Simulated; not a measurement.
**NiO: exchange against the Hubbard U, a fit and a prediction**

How does one exchange coupling of NiO follow the Hubbard U? One row of the series is withheld as a test of the fit.

Method: PBEsol with U = 6 eV on Ni d; plane-wave spin-polarised DFT, collinear, PAW, exchange couplings from one run's states; PAW set soft_1.

## Step 1: The starting structure

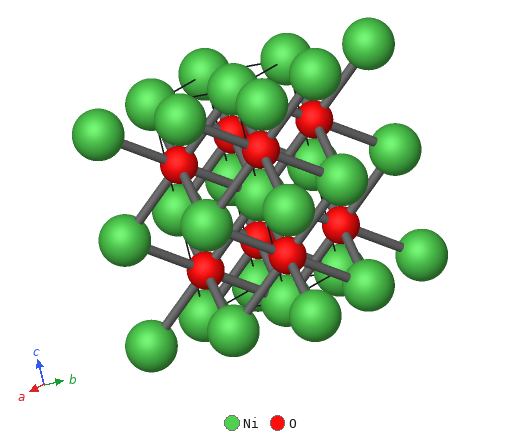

Start, viewed slightly off an axis; nickel green, oxygen red. 2×2×1 cells are drawn. Bonds to atoms that aren't drawn are left out. Some periodic images of atoms are drawn too.

## Step 2: The reference run

input.yaml

```yaml
crystal:
  lattice:
    - [0.0, 2.0859016414, 2.0859016414]
    - [2.0859016414, 0.0, 2.0859016414]
    - [4.1718032828, 4.1718032828, 0.0]
  atoms:
    - { symbol: Ni, position: [0.0, 0.0, 0.0], spin: 1.6 }
    - { symbol: Ni, position: [0.0, 0.0, 0.5], spin: -1.6 }
    - { symbol: O, position: [0.5, 0.5, 0.25] }
    - { symbol: O, position: [0.5, 0.5, 0.75] }
magnetization:
  spin_polarized: true
kpoints:
  mp_grid: { grid: [12, 12, 6] }
  band_path:
    path:
      - [0.0, 0.0, 0.0]
      - [0.0, 0.0, -0.5]
      - [0.3125, 0.625, 0.125]
      - [0.3125, 0.6875, 0.5]
      - [0.5, 0.5, 0.5]
      - [0.0, 0.0, 0.0]
      - [0.34375, 0.6875, 0.6875]
    npoints: 11
hamiltonian:
  xc: pbesol
  hubbard:
    sites: [{ species: Ni, l: d, u_eff: 6.0, starting_ns: occupation_matrices }]
    projectors: ortho-atomic
  pseudopotentials: { kind: paw, paw: { folder: soft_1 }, xc_functional: pbe }
scf:
  occupations: { method: fermi_dirac, width: 0.05 }
  lower_state_search: "off"
output:
  write_bands: true
  eigenstates:
    nscf_kmesh: { grid: [12, 12, 6] }
    top_band: c48
    exchange_couplings: { magnetic: [{ species: Ni }] }
checkpoint:
  read: ground.run
```

Started as:

```console
$ dft run input.yaml --threads 4 --pin off --max-ram 8192MiB --backend cpu --events-out ev --progress --plain --runs-dir out
```

Numbers of over 12 decimals in the logs are rounded to 6 here.

Log:

```text
[...]
k-point 1 ↑: bands = [... 20 lower, 11.4831, 11.4831, 12.3305, 12.3305, 16.4140, 16.6651, 16.6651, 19.7113, ... 3 higher]
  k-point 2 ↑: bands = [... 20 lower, 11.2547, 11.2547, 12.7029, 12.7029, 16.5444, 16.5444, 17.5349, 19.4401, ... 3 higher]
  k-point 97 ↓: bands = [... 20 lower, 10.7634, 10.9463, 11.6456, 11.9410, 16.4938, 16.6508, 22.9579, 23.1364, ... 3 higher]
Occupation matrices written to <dir>
[key lines of the parts left out:]
SCF converged after 18 iterations
Magnetization: 0.0000 μB (24.0000 up, 24.0000 down)
Free energy (F): -12726.523969 eV
Fermi energy:    14.361942 eV
```

Wall time 3.4 min (4 threads of Intel Xeon Platinum 8488C (Sapphire Rapids), shared host); peak memory 1.4 GiB; 13 min of CPU time.

The state is antiferromagnetic, the couplings are taken by the formula for constrained moments, and E = −Σ J_ij e_i·e_j over ordered pairs of unit vectors. The series follows the Ni–Ni pairs at 4.17 Å that are the strongest in this run. The other runs read the same saved state with another U_eff and converge it again.

## Step 3: The series

| U (eV) | J (meV) | mean-field temperature (K) | largest moment (μB) | cheapest rotation on the mesh | gap |
| --- | --- | --- | --- | --- | --- |
| 0 | -16.8 | 816 | 1.31 | not negative | open |
| 3 | ? | ? | ? | ? | ? |
| 4.5 | -11.52 | 528 | 1.59 | not negative | open |
| 6 | -9.399 | 428 | 1.64 | not negative | open |
| 7.5 | -7.466 | 339 | 1.68 | not negative | open |
| 9 | -5.78 | 262 | 1.72 | not negative | open |

The cheapest rotation is the lowest energy of a small turn of the moments; a negative one marks a state that is not the lowest by its couplings. Wanted: J at U = 3 eV.

## Step 4: The fit

As a first guess: antiferromagnetic exchange by virtual hops, direct or through an anion, goes as t²/(U + Δ) in its simplest form, with a hopping t and an offset Δ that U does not change. Then 1/|J| is a straight line in U: 1/|J| = a + b U.

| x = U | y = 1/\|J\| | x − x̄ | y − ȳ | fit |
| --- | --- | --- | --- | --- |
| 0 | 0.05952 | -5.4 | -0.0524 | 0.04759 |
| 4.5 | 0.08681 | -0.900 | -0.0251 | 0.1012 |
| 6 | 0.1064 | 0.600 | -0.00554 | 0.1191 |
| 7.5 | 0.1339 | 2.10 | 0.0220 | 0.1370 |
| 9 | 0.1730 | 3.60 | 0.0611 | 0.1548 |

With x̄ = 5.4 and ȳ = 0.1119, least squares gives b = Σ(x − x̄)(y − ȳ)/Σ(x − x̄)² = 0.01192 and a = ȳ − b x̄ = 0.04759. At x = 3 the line gives y = 0.08334, so J = -12.0 meV.

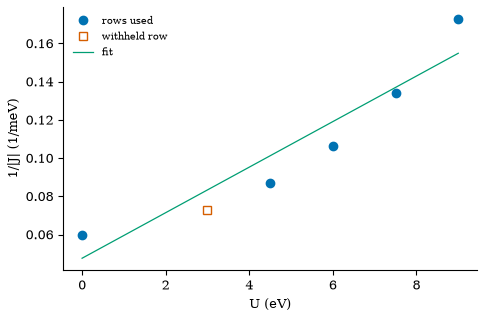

The straight-line fit, with the withheld run beside it.

## Step 5: Outcome

```json
{"J predicted by the fit": "-12.0 meV", "J of the withheld run": "-13.7 meV", "mean-field temperature of the withheld run": "635 K", "largest moment of the withheld run": "1.53 μB", "its cheapest rotation and gap": "not negative, open"}
```

The fit predicts -12.0 meV, and the withheld run gave -13.7 meV: a miss of 13 %. The line holds the rows used within 26 % of J, so this law does not describe the series. No offset Δ is read from this fit. A straight line in J itself holds these rows as well or better (within 2 %), so the series does not single out the hopping form. In 5 of the 6 runs the program gave no Tyablikov temperature (mean unsettled).

To bear in mind: Temperatures are mean-field values for classical spins, which lie above the model's own transition. Against total energies, these couplings put the other orders at 106 meV («ferro +», self-consistent 118) and 116 meV («antiferro q=(0,1/2,1/2) +−», self-consistent 132) a magnetic atom above «antiferro q=(0,0,1/2) +−» (free energies at a smearing of 0.05 eV; pairs out to 8.8 Å, the last 1 Å of which moves the sums by up to 0.17 meV; q in fractions of the reciprocal vectors of the smallest cell). The cell is a database entry; whether it is the phase that this substance takes at low temperature was not checked, so the results belong to this structure alone. The program's own search for lower states was off in the run that this rests on.

[Logs and program files are shortened in this print: banners, set-up blocks, solver, clock and traceback lines can be left out without a mark of their own.]

[Logs are printed without paths, hosts, clocks, repeated set-up lines and the standing remarks that a program may print on its own settings, such as how far it seeks lower states.]

[Hosts, paths, dates, database ids (printed as entryN), source tags and the programs' standing remarks are cut or masked in the printed files.]

[Where a cell is said to come from a database of computed structures, the database is the Materials Project.]
